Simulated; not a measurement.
# C₂H₇ClSi₂: a spread of methods and bases, part 2 of 2

Gaussian basis; the settings change from run to run. Earlier steps stand in the parts before.

### 8 r2SCAN/cc-pVTZ-DK

Options: charge -1, multiplicity 2, restricted open-shell orbitals, finite nuclei, D3(BJ) dispersion.

Input file in.yaml:

```yaml
crystal:
  periodic: [false, false, false]
  atoms:
    - {symbol: C, position_ang: [-0.950390, 1.755099, 1.235733]}
    - {symbol: C, position_ang: [-0.704451, 1.148151, 0.077754]}
    - {symbol: Si, position_ang: [0.890147, 0.269143, -0.295268]}
    - {symbol: Si, position_ang: [0.468393, -2.015188, -0.593542]}
    - {symbol: Cl, position_ang: [-0.977506, -2.200304, -2.062905]}
    - {symbol: H, position_ang: [-1.898941, 2.244033, 1.439615]}
    - {symbol: H, position_ang: [-0.212118, 1.792221, 2.031829]}
    - {symbol: H, position_ang: [-1.484967, 1.141823, -0.681129]}
    - {symbol: H, position_ang: [1.511695, 0.779239, -1.548638]}
    - {symbol: H, position_ang: [1.839441, 0.458045, 0.837170]}
    - {symbol: H, position_ang: [-0.066932, -2.651678, 0.637243]}
    - {symbol: H, position_ang: [1.662731, -2.775788, -1.043763]}
basis:
  gaussian: {orbitals: cc-pVTZ-DK, nuclear_model: gaussian}
total_charge: -1
magnetization: {spin_polarized: false, initial_magnetization: 1}
hamiltonian: {xc: {name: r2SCAN}, dispersion: d3bj}
```

Run with:

```console
$ dft run in.yaml --threads 4 --pin off --events-out ev --progress --plain --max-ram 10444MiB
```

Standard output:

```text
Warning: the engine holds no damping parameters fitted to this dispersion correction and functional, so the run takes those fitted to r2scan beside the three-body term, which d3bj leaves out (hamiltonian.dispersion, under Limitations)
Functional definition: r2SCAN
  name "r2SCAN"
  cite "Furness, Kaplan, Ning, Perdew & Sun, J. Phys. Chem. Lett. 11, 8208 (2020) doi:10.1021/acs.jpclett.0c02405"
  cite "Furness, Kaplan, Ning, Perdew & Sun, J. Phys. Chem. Lett. 11, 9248 (2020) doi:10.1021/acs.jpclett.0c03077"
  parent r2scan
  parameter k0 = 0.174
  parameter k1 = 0.065
  parameter a1 = 4.9479
  exchange = r2scan_x(k0 = k0, k1 = k1, a1 = a1)
  correlation = r2scan_c
1566 factors; their error is unknown
mean field evaluation 1: about -30526.7319 eV, gradient 5.8e1 eV
mean field evaluation 2: about -30425.6654 eV, gradient 1.6e2 eV
mean field evaluation 4: about -30533.5052 eV, gradient 2.6e1 eV
mean field evaluation 8: about -30536.6472 eV, gradient 7.9e-1 eV
mean field evaluation 16: about -30536.5782 eV, gradient 5.9e-3 eV
mean field evaluation 32: about -30535.6419 eV, gradient 8.9e0 eV
mean field evaluation 64: about -30531.6540 eV, gradient 4.1e1 eV
mean field -30536.57820768 eV, -1122.1985506960 hartree, gradient 6.2e-5 eV, S^2 0.750000; 8 other end points of the search recorded, 0 dependent functions left out
reference -30536.57822394 eV, -1122.1985512937 hartree; 33, 32 occupied and 227, 228 virtual orbitals, 1566 factors
Total energy: -30536.67313289 eV, -1122.2020391331 hartree
Relativity: scalar
```

Wall time 29 s (4 threads of Arm Neoverse V1, shared host).

### 9 B2GP-PLYP/aug-cc-pVDZ

Set apart from the defaults: finite nuclei, high accuracy.

Edit in.yaml of step 8 so:

```diff
@@ -16,5 +16,5 @@
 basis:
-  gaussian: {orbitals: cc-pVTZ-DK, nuclear_model: gaussian}
-total_charge: -1
-magnetization: {spin_polarized: false, initial_magnetization: 1}
-hamiltonian: {xc: {name: r2SCAN}, dispersion: d3bj}
+  gaussian: {orbitals: aug-cc-pVDZ, nuclear_model: gaussian}
+hamiltonian: {xc: {name: B2GP-PLYP}}
+accuracy: high
+output: {forces: true}
```

Same command.

Standard output:

```text
Functional definition: B2GP-PLYP
  name "B2GP-PLYP"
  cite "Karton, Tarnopolsky, Lamère, Schatz & Martin, J. Phys. Chem. A 112, 12868 (2008) doi:10.1021/jp801805p"
  cite "Becke, Phys. Rev. A 38, 3098 (1988) doi:10.1103/PhysRevA.38.3098"
  cite "Lee, Yang & Parr, Phys. Rev. B 37, 785 (1988) doi:10.1103/PhysRevB.37.785"
  parameter a = 0.65
  parameter c = 0.36
  exchange = (1 - a)*b88_x + a*exact_x
  correlation = (1 - c)*lyp_c + c*(mp2_os + mp2_ss)
3797 factors; integrals over basis functions are off by at most 3.6e-9 eV
mean field evaluation 1: about -30438.2988 eV, gradient 3.7e1 eV
mean field evaluation 2: about -30438.3016 eV, gradient 3.7e1 eV
mean field evaluation 4: about -30442.1131 eV, gradient 2.5e0 eV
mean field evaluation 8: about -30442.1378 eV, gradient 5.0e-2 eV
mean field evaluation 16: about -30442.1378 eV, gradient 2.2e-5 eV
mean field -30442.13779892 eV, -1118.7279296881 hartree, gradient 6.9e-8 eV, S^2 0.000000; 0 other end points of the search recorded, 0 dependent functions left out
17 core orbitals not correlated: weight in the atoms' cores, before any rotation towards them, 1.000 or more for the frozen orbitals, at most 0.000 for the correlated occupied ones
reference -30442.13782965 eV, -1118.7279308174 hartree; 15, 15 occupied and 158, 158 virtual orbitals, 3797 factors
second order -20.00515832 eV of doubles, -0.00000000 eV of singles
the calculation of the forces begins
Total energy: -30449.33968664 eV, -1118.9925941803 hartree
Atom 0 at    -0.950390     1.755099     1.235733 Å, force    -0.169456     0.375844     0.688961 eV/Å
Atom 1 at    -0.704451     1.148151     0.077754 Å, force     0.010833    -0.272097    -0.629561 eV/Å
Atom 2 at     0.890147     0.269143    -0.295268 Å, force     0.325433    -0.049089    -0.082577 eV/Å
Atom 3 at     0.468393    -2.015188    -0.593542 Å, force     0.509454    -0.058988     0.513531 eV/Å
Atom 4 at    -0.977506    -2.200304    -2.062905 Å, force    -0.536270    -0.083665    -0.547710 eV/Å
Atom 5 at    -1.898941     2.244033     1.439615 Å, force    -0.157058     0.082844     0.038611 eV/Å
Atom 6 at    -0.212118     1.792221     2.031829 Å, force     0.117041     0.011311     0.134107 eV/Å
Atom 7 at    -1.484967     1.141823    -0.681129 Å, force    -0.149116     0.011757    -0.127113 eV/Å
Atom 8 at     1.511695     0.779239    -1.548638 Å, force     0.021107     0.020386    -0.044571 eV/Å
Atom 9 at     1.839441     0.458045     0.837170 Å, force     0.029530     0.008717     0.049228 eV/Å
Atom 10 at    -0.066932    -2.651678     0.637243 Å, force    -0.027958    -0.021515     0.031207 eV/Å
Atom 11 at     1.662731    -2.775788    -1.043763 Å, force     0.026459    -0.025505    -0.024114 eV/Å
Dipole moment:     0.105505     0.197530     0.284183 e Å
```

Wall time 45 s (4 threads of Arm Neoverse V1, shared host); peak memory 1.3 GiB.

Largest force 0.803 eV/Å, dipole 1.74 D.

### 10 The runs in one table

```
                level  charge  multiplicity               geometry  functions  energy (eV)     time
     wB97/aug-cc-pVDZ       1             2                 shaken        190   -30452.873     57 s
      CAM-B3LYP/6-31G       0             1                relaxed         71   -30461.211    1.6 s
  PBE0-DH/def2-mTZVPP       0             1  relaxed, point charge        154   -30452.782    2.2 s
    B3LYP/def2-mTZVPP       0             1                 shaken        154   -30468.619      8 s
    wB97X/aug-cc-pVTZ      -1             2                relaxed        403   -30467.196  3.5 min
    LC-wPBE/6-31++G**      -1             2                relaxed        149   -30454.610     28 s
    r2SCAN/cc-pVTZ-DK      -1             2                relaxed        260   -30536.673     29 s
B2GP-PLYP/aug-cc-pVDZ       0             1                relaxed        190   -30449.340     45 s
```

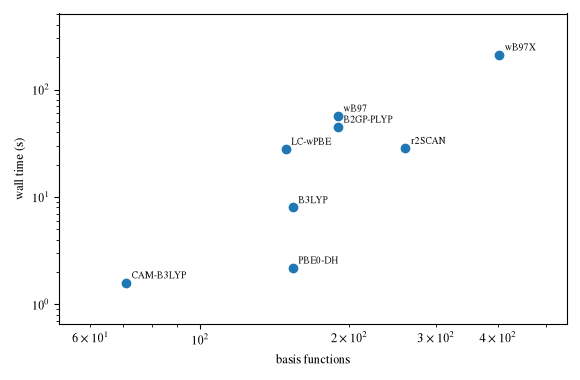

Wall time against the number of basis functions (shared host).

### 11 What came out

This closing draws on all 2 parts.

| quantity | value |
| --- | --- |
| runs | 8 |
| quickest | CAM-B3LYP/6-31G, 1.6 s |
| slowest | wB97X/aug-cc-pVTZ, 3.5 min |
| spread of total energies, same state and geometry | 11.9 eV |
| dipole, same state and geometry | 1.74 to 2.73 D |

In words: wB97X/aug-cc-pVTZ took 132 times as long as CAM-B3LYP/6-31G. The jobs differ in tasks and options as well as level. The totals spread over 12 eV; they can't be compared across methods or bases. At the PBE0-D4/def2-TZVP geometry and in the same state, runs without warnings or point charges leave forces up to 2.32 eV/Å (CAM-B3LYP/6-31G), against 4.9 eV/Å where the atoms were moved.
